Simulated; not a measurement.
# Single-point calculation, with input and output: FeCo₃

The run: single-point calculation of FeCo₃ (P4/mmm, 4 atoms in the cell). Method and program: DFT, PBE, plane waves, PAW, spin-polarised.

The structure derives from a Materials Project entry. Figures and captions count atoms from 1; the log counts them from 0 in places.

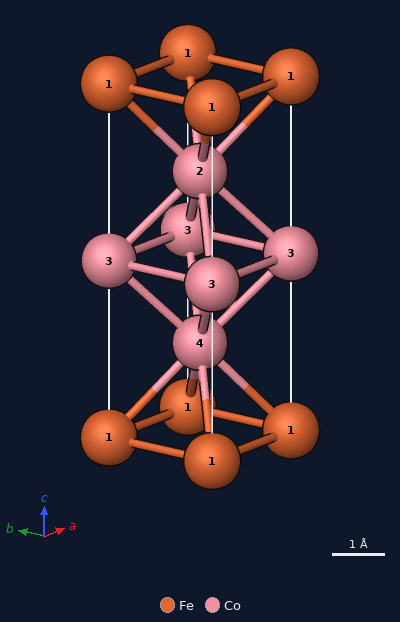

Figure 1. The structure as given in the input (ball-and-stick view of the cell of the calculation, seen at an oblique angle; atoms are numbered from 1 in the order of the input).

Results in brief

| quantity | value |
| --- | --- |
| outcome | converged |
| space group (tolerance 0.01 Å) | P4/mmm (123) |
| electrons treated | 67 |
| free energy | −19858.8543 eV |
| Fermi energy | 18.423 eV |
| gap on the k-point mesh | none (metallic) |
| net moment of the cell | 7.45 μB |
| integrated absolute moment | 8.02 μB |
| pressure | −0.08 GPa |
| largest force (length of the vector) | 0.011 eV/Å |
| hardware | 1 thread of Arm Neoverse N1, 54 GiB of memory available, shared host |
| wall time | 2 min |
| peak memory | 0.73 GiB |

Notes

Settings chosen away from the usual ones: kpoints.mp_grid.grid set to [14, 14, 6] (from [18, 18, 8]). These settings are looser than, or depart from, a standard set-up, so the numbers are not reference values for this system.

Input
```yaml
crystal:
  lattice:
    - [2.5000561914, 0.0, 0.0]
    - [0.0, 2.5000561914, 0.0]
    - [0.0, 0.0, 7.1334955259]
  atoms:
    - { symbol: Fe, position: [0.0, 0.0, 0.0], spin: 2.86 }
    - { symbol: Co, position: [0.5, 0.5, 0.7425490954], spin: 1.9 }
    - { symbol: Co, position: [0.0, 0.0, 0.5], spin: 1.9 }
    - { symbol: Co, position: [0.5, 0.5, 0.2574509046], spin: 1.9 }
basis:
  ecutwfc: 420
kpoints:
  mp_grid: { grid: [14, 14, 6] }
hamiltonian:
  xc: pbe
scf:
  occupations: { method: gaussian, width: 0.1 }
output:
  forces: true
  eigenvalues: true
  stress: true
magnetization:
  spin_polarized: true
```

Launched with:
```bash
dft run input.yaml --threads 1 --pin off --max-ram 2560MiB --backend cpu --events-out ev --progress --plain --runs-dir out
```

The program's output
```
Engine: dft, aarch64-unknown-linux-gnu
Pseudopotentials: kind: paw
Pseudopotential: Fe, paw, valence charge 16, recommended cutoff 420 eV (normal), Fe.paw
Pseudopotential: Co, paw, valence charge 17, recommended cutoff 420 eV (normal), Co.paw
Functional definition: PBE
  parameter kappa = 0.804
  parameter beta = 0.06672455060314922
  exchange = pbe_x(kappa = kappa, mu = beta*pi^2/3)
  correlation = pbe_c(beta = beta)
Crystal: 4 atoms, lattice volume = 44.586 Å³
Basis set: ecut = 420 eV, 871 PW (Γ), exchange–correlation on 36×36×96 points (8 copies of the dense FFT grid, shifted against one another)
Bands: 46, of which v1, the nominal top of the filled ones, is band 34 counted from 1 (33 counted from 0)
Symmetry: 16 space group operations
Space group: P4/mmm (ITA 123), of the structure as read, at distance tolerance 3.5e-5 Å
Magnetic group: BNS 123.339 (UNI 999), of the structure as read, at distance tolerance 3.5e-5 Å
k-points: 144 of 1176
Non-local potential: Fe, projectors of the file, l = 0: 3, l = 1: 2, l = 2: 3, l = 3: 1
Non-local potential: Co, projectors of the file, l = 0: 3, l = 1: 2, l = 2: 3, l = 3: 1
PAW form: soft (Blöchl's): semilocal exchange-correlation on the pseudo side does not see the compensation charge
PAW one-centre angular grid: Fe, 590 points (default); XC on 64 Gauss nodes
PAW one-centre angular grid: Co, 590 points (default); XC on 64 Gauss nodes
Initial density: superposition of atomic densities (chi_scale 0.1, normalization cell)
Starting moments: Σ|m| = 8.56 μB on 4 of 4 sites
Initial wavefunctions: pseudopotential atomic-orbital guess
Functional: x = pbe(κ = 0.804, μ = 0.2195149727645171), c = pbe(β = 0.06672455060314922)
SCF iter   1: F=—  HF=-19857.851157 eV  |F-HF|=—  |Δ(HF+E_count)|=         —  Δρ=8.48e-2 (↑5.44e-2 ↓8.48e-2)  dr2=4.54e0  dr2_m=3.43e-1  M=7.606 μB ∫|m|=7.831 μB  β_m=0.30  ethr=3.10e-3  ⟨swp⟩=5.6  Hψ=42502  notcnv=0  defer=275
Mixer restart at iter 1: flushing history
preconditioner: auto → Kerker (q_TF=auto, 2.920 Å⁻¹)  [metal: Δε(μ)=0.007 eV  Ē_g=8.781 eV  σ=0.100 eV  W_gap=0.04  n_scr=18 (ndim 8)  ℏωp=32.9 eV  f_vac=0.000  D(μ)=4.67/eV (n_scr^D=64)]
spin=Collinear: Kerker preconditioning applied to the charge; magnetization (m = ρ↑ − ρ↓) channel mixes plain (no charge-response kernel on spin).
SCF iter   2: F=—  HF=-19856.428807 eV  |F-HF|=—  |Δ(HF+E_count)|=    1.42e0  Δρ=3.87e-2 (↑1.53e-2 ↓3.87e-2)  dr2=3.37e-1  dr2_m=2.51e-1  M=7.841 μB ∫|m|=8.143 μB  β_m=0.36  ethr=3.10e-3  ⟨swp⟩=2.2  Hψ=21482  notcnv=0  defer=1296
SCF iter   3: F=—  HF=-19857.462737 eV  |F-HF|=—  |Δ(HF+E_count)|=    1.03e0  Δρ=1.82e-2 (↑1.82e-2 ↓1.39e-2)  dr2=3.71e-2  dr2_m=8.21e-2  M=7.742 μB ∫|m|=8.137 μB  β_m=0.55  ethr=5.04e-4  ⟨swp⟩=2.0  Hψ=15912  notcnv=0  defer=1300
SCF iter   4: F=—  HF=-19858.518406 eV  |F-HF|=—  |Δ(HF+E_count)|=    1.06e0  Δρ=1.50e-2 (↑1.50e-2 ↓1.16e-2)  dr2=1.51e-1  dr2_m=1.70e-2  M=7.587 μB ∫|m|=8.072 μB  β_m=0.78  ethr=5.54e-5  ⟨swp⟩=2.0  Hψ=25406  notcnv=0  defer=1299
SCF iter   5: F=—  HF=-19858.840207 eV  |F-HF|=—  |Δ(HF+E_count)|=   3.22e-1  Δρ=1.13e-2 (↑1.13e-2 ↓3.76e-3)  dr2=6.17e-2  dr2_m=6.87e-3  M=7.506 μB ∫|m|=8.046 μB  β_m=0.62  ethr=5.54e-5  ⟨swp⟩=2.0  Hψ=25730  notcnv=0  defer=1303
SCF iter   6: F=—  HF=-19858.850436 eV  |F-HF|=—  |Δ(HF+E_count)|=   1.02e-2  Δρ=3.18e-3 (↑3.18e-3 ↓1.31e-3)  dr2=6.63e-3  dr2_m=1.00e-3  M=7.465 μB ∫|m|=8.014 μB  β_m=0.81  ethr=5.54e-5  ⟨swp⟩=2.0  Hψ=23049  notcnv=0  defer=1306
SCF iter   7: F=—  HF=-19858.854249 eV  |F-HF|=—  |Δ(HF+E_count)|=   3.81e-3  Δρ=1.49e-3 (↑8.27e-4 ↓1.49e-3)  dr2=2.00e-3  dr2_m=1.36e-4  M=7.461 μB ∫|m|=8.023 μB  β_m=0.82  ethr=9.89e-6  ⟨swp⟩=2.1  Hψ=18717  notcnv=0  defer=1306
SCF iter   8: F=—  HF=-19858.854336 eV  |F-HF|=—  |Δ(HF+E_count)|=   8.67e-5  Δρ=8.51e-4 (↑5.62e-4 ↓8.51e-4)  dr2=6.94e-4  dr2_m=3.17e-5  M=7.458 μB ∫|m|=8.022 μB  β_m=0.79  ethr=2.99e-6  ⟨swp⟩=2.0  Hψ=17402  notcnv=0  defer=1306
SCF iter   9: F=—  HF=-19858.854254 eV  |F-HF|=—  |Δ(HF+E_count)|=   8.18e-5  Δρ=6.99e-4 (↑4.09e-4 ↓6.99e-4)  dr2=3.39e-4  dr2_m=1.51e-5  M=7.456 μB ∫|m|=8.020 μB  β_m=0.73  ethr=1.04e-6  ⟨swp⟩=2.0  Hψ=17927  notcnv=0  defer=1306
SCF iter  10: F=—  HF=-19858.854279 eV  |F-HF|=—  |Δ(HF+E_count)|=   2.54e-5  Δρ=3.39e-4 (↑2.05e-4 ↓3.39e-4)  dr2=8.31e-5  dr2_m=4.58e-6  M=7.454 μB ∫|m|=8.019 μB  β_m=0.87  ethr=5.06e-7  ⟨swp⟩=2.1  Hψ=16244  notcnv=0  defer=1306
SCF iter  11: F=—  HF=-19858.854279 eV  |F-HF|=—  |Δ(HF+E_count)|=   1.90e-7  Δρ=6.83e-5 (↑5.50e-5 ↓6.83e-5)  dr2=4.75e-6  dr2_m=6.46e-8  M=7.454 μB ∫|m|=8.019 μB  β_m=0.85  ethr=1.24e-7  ⟨swp⟩=2.0  Hψ=16010  notcnv=0  defer=1306
SCF iter  12: F=—  HF=-19858.854279 eV  |F-HF|=—  |Δ(HF+E_count)|=   1.69e-7  Δρ=4.81e-5 (↑1.55e-5 ↓4.81e-5)  dr2=1.21e-6  dr2_m=1.44e-7  M=7.454 μB ∫|m|=8.019 μB  β_m=0.93  ethr=7.09e-9  ⟨swp⟩=2.0  Hψ=18387  notcnv=0  defer=1306
SCF iter  13: F=—  HF=-19858.854279 eV  |F-HF|=—  |Δ(HF+E_count)|=   1.22e-7  Δρ=2.38e-5 (↑1.82e-5 ↓2.38e-5)  dr2=6.29e-7  dr2_m=6.31e-9  M=7.454 μB ∫|m|=8.019 μB  β_m=0.75  ethr=1.80e-9  ⟨swp⟩=2.0  Hψ=17401  notcnv=0  defer=1306
SCF iter  14: F=—  HF=-19858.854279 eV  |F-HF|=—  |Δ(HF+E_count)|=   1.31e-7  Δρ=1.18e-5 (↑2.65e-6 ↓1.18e-5)  dr2=4.49e-8  dr2_m=1.13e-8  M=7.454 μB ∫|m|=8.019 μB  β_m=0.87  ethr=9.39e-10  ⟨swp⟩=2.0  Hψ=17643  notcnv=0  defer=1306
SCF iter  15: F=—  HF=-19858.854279 eV  |F-HF|=—  |Δ(HF+E_count)|=   1.02e-8  Δρ=4.74e-6 (↑1.45e-6 ↓4.74e-6)  dr2=9.13e-9  dr2_m=1.66e-9  M=7.454 μB ∫|m|=8.019 μB  β_m=0.94  ethr=6.70e-11  ⟨swp⟩=1.6  Hψ=15265  notcnv=0  defer=1306
SCF iter  16: F=-19858.854279 eV  HF=-19858.854279 eV  |F-HF|=7.87e-8  |Δ(HF+E_count)|=   4.11e-9  Δρ=7.76e-6 (↑3.68e-6 ↓7.76e-6)  dr2=8.02e-8  dr2_m=2.18e-9  M=7.454 μB ∫|m|=8.019 μB  ethr=1.36e-11  ⟨swp⟩=6.6  Hψ=51048  notcnv=0
SCF 1 converged in 16 iterations: F = -19858.854279 eV  dr2 = 8.02e-8
  greatest PAW one-centre occupation: 1.002 electrons in one spin orbital (limit 2), on the Fe atom at site 0 (counted from 0), in its partial waves of l = 1
```

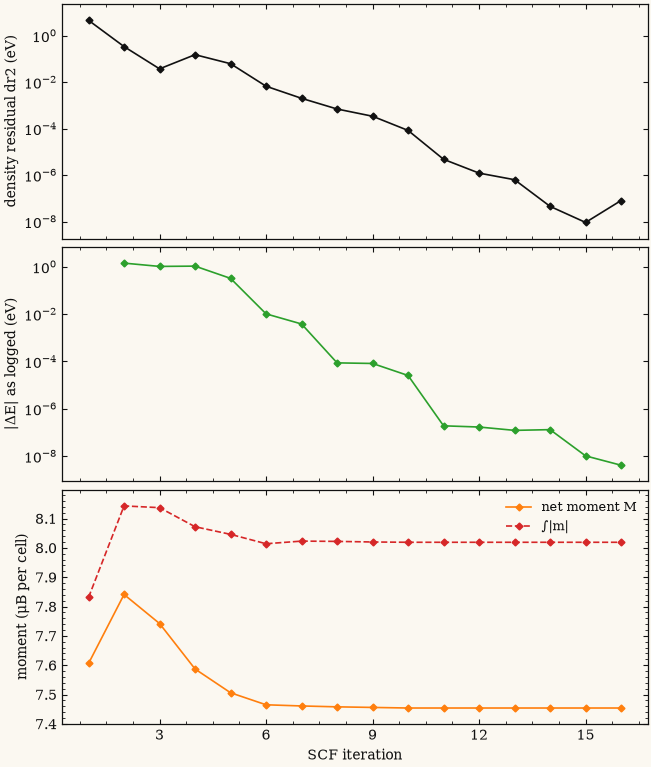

Figure 2. Convergence of the self-consistent field: density residual dr2, size of the energy change and magnetic moment against the SCF iteration. The residual falls unevenly and jumps up by a factor of two or more 2 times on the way down. The net moment goes from 7.6 to 7.5 μB per cell.

```
SCF converged after 16 iterations
Magnetization: 7.4540 μB (37.2270 up, 29.7730 down)
Absolute magnetization: 8.0207 μB (∫|ρ↑−ρ↓|, with the PAW one-centre terms)
Spin contamination: 0.1253 ħ² per cell (⟨S²⟩ above its minimum at these occupations)
Per-site moments (μB) at R_I (Å): [(2.566100229854573, 1.0312731789525), (1.6956728239210856, 1.0203695685549994), (1.7422802650432254, 1.0203695685549994), (1.6956728239210856, 1.0203695685549994)]
Free energy (F): -19858.854279 eV
Harris-Foulkes:  -19858.854279 eV  (|F-HF|=7.87e-8)
Internal energy: -19858.833225 eV  (E = F + TS)
E sigma→0 (E₀):  -19858.843752 eV
Entropy (-TS):   -0.021054 eV (-5.263 meV/atom)
Fermi energy:    18.423216 eV
--- Per-component energies (eV) ---
  E_band       = -963.799931
  E_kinetic    = 1709.512617
  E_local      = -10715.374099  (includes V_loc(G=0)·N_el)
  E_nonlocal   = 1582.443182
  E_hartree    = 4495.820252
  E_xc         = -594.295298
  E_vxc        = -766.529330  (∫ρ·V_xc dr)
  E_paw        = -5912.548015  (= ΣΔE_a)
  E_vpaw       = -1765.500997  (= ΣTr[D̂ρ^β])
  E_aug_tail   = 0.000920  (compensation charges beyond the density's cutoff)
  E_ewald      = -10424.392784
  E_smearing   = -0.021054  (= −TS)
  E_closure    = 0.000000  (closes the sum)
  Σ components = -19858.854279   (vs F -19858.854279, Δ=0.00e0)
--- Forces (eV/Å), atoms counted from 1 ---
  atom   1  Fe    -0.00000000     0.00000000     0.00000000
  atom   2  Co     0.00000000     0.00000000     0.01099804
  atom   3  Co     0.00000000     0.00000000     0.00000000
  atom   4  Co    -0.00000000     0.00000000    -0.01099804
  max |Σ_I F_I| component: 3.47e-18 eV/Å
--- Stress (GPa, compression-positive) ---
       -0.209596      -0.000000       0.000000
       -0.000000      -0.209596       0.000000
        0.000000       0.000000       0.166660
  P = ⅓ Tr σ = -0.0842 GPa (-0.842 kbar)
--- Band table (eV; the first three rows and the last of 288) ---
  k-point 0 ↑: bands = ["-77.7753", "-77.6354", "-77.6302", "-69.8915", "-41.1071", "-40.9402", "-40.9402", "-40.8651", "-40.8200", "-40.8200", "-40.8147", "-40.8030", "-40.8030", "-35.9803", "-35.7783", "-35.7783", "9.4725", "12.2366", "12.2506", "13.1717", "13.8388", "14.7726", "14.7750", "15.7688", "15.7865", "15.7865", "16.1666", "16.1769", "16.7356", "16.7356", "16.7736", "16.7746", "16.7820", "16.7820", "17.1595", "17.2804", "17.6326", "18.0153", "18.0153", "20.7269", "27.6733", "33.0500", "33.0500", "37.3837", "37.3837", "37.5149"]
  k-point 1 ↑: bands = ["-77.7752", "-77.6354", "-77.6302", "-69.8915", "-41.1071", "-40.9402", "-40.9402", "-40.8653", "-40.8201", "-40.8201", "-40.8145", "-40.8029", "-40.8029", "-35.9803", "-35.7783", "-35.7783", "9.5611", "11.5429", "12.8226", "13.1913", "13.8656", "14.5366", "15.0200", "15.7329", "15.8118", "15.8118", "16.1917", "16.4164", "16.4977", "16.4977", "16.7411", "16.7823", "17.0430", "17.0430", "17.1150", "17.3280", "17.6220", "17.9647", "17.9647", "20.2730", "28.2613", "33.1895", "33.1895", "35.6955", "36.2365", "36.2365"]
  k-point 2 ↑: bands = ["-77.7753", "-77.6355", "-77.6301", "-69.8915", "-41.1070", "-40.9401", "-40.9401", "-40.8659", "-40.8202", "-40.8202", "-40.8140", "-40.8028", "-40.8028", "-35.9803", "-35.7783", "-35.7783", "9.8202", "10.8693", "13.1308", "13.2489", "13.9392", "14.3306", "15.2562", "15.6289", "15.8813", "15.8813", "16.2824", "16.2824", "16.3292", "16.6410", "16.8002", "17.0543", "17.0607", "17.3278", "17.3278", "17.3980", "17.5947", "17.8214", "17.8214", "19.2435", "29.6985", "33.5959", "33.5959", "33.6274", "35.1808", "35.1808"]
  k-point 143 ↓: bands = ["-75.6077", "-75.5273", "-75.5272", "-66.8323", "-39.0567", "-39.0567", "-38.9382", "-38.9382", "-38.9283", "-38.8888", "-38.8888", "-38.8276", "-38.8267", "-33.0905", "-33.0905", "-32.9564", "14.7253", "14.8248", "15.0230", "15.3204", "15.3355", "15.3355", "15.7163", "15.7163", "18.0540", "18.0540", "18.2489", "18.2489", "19.2336", "19.2628", "19.4178", "19.7304", "19.7769", "19.7775", "20.1329", "20.9556", "23.3949", "23.3949", "23.5730", "23.5730", "28.8405", "28.8737", "29.2362", "29.3403", "30.4448", "30.4448"]
```
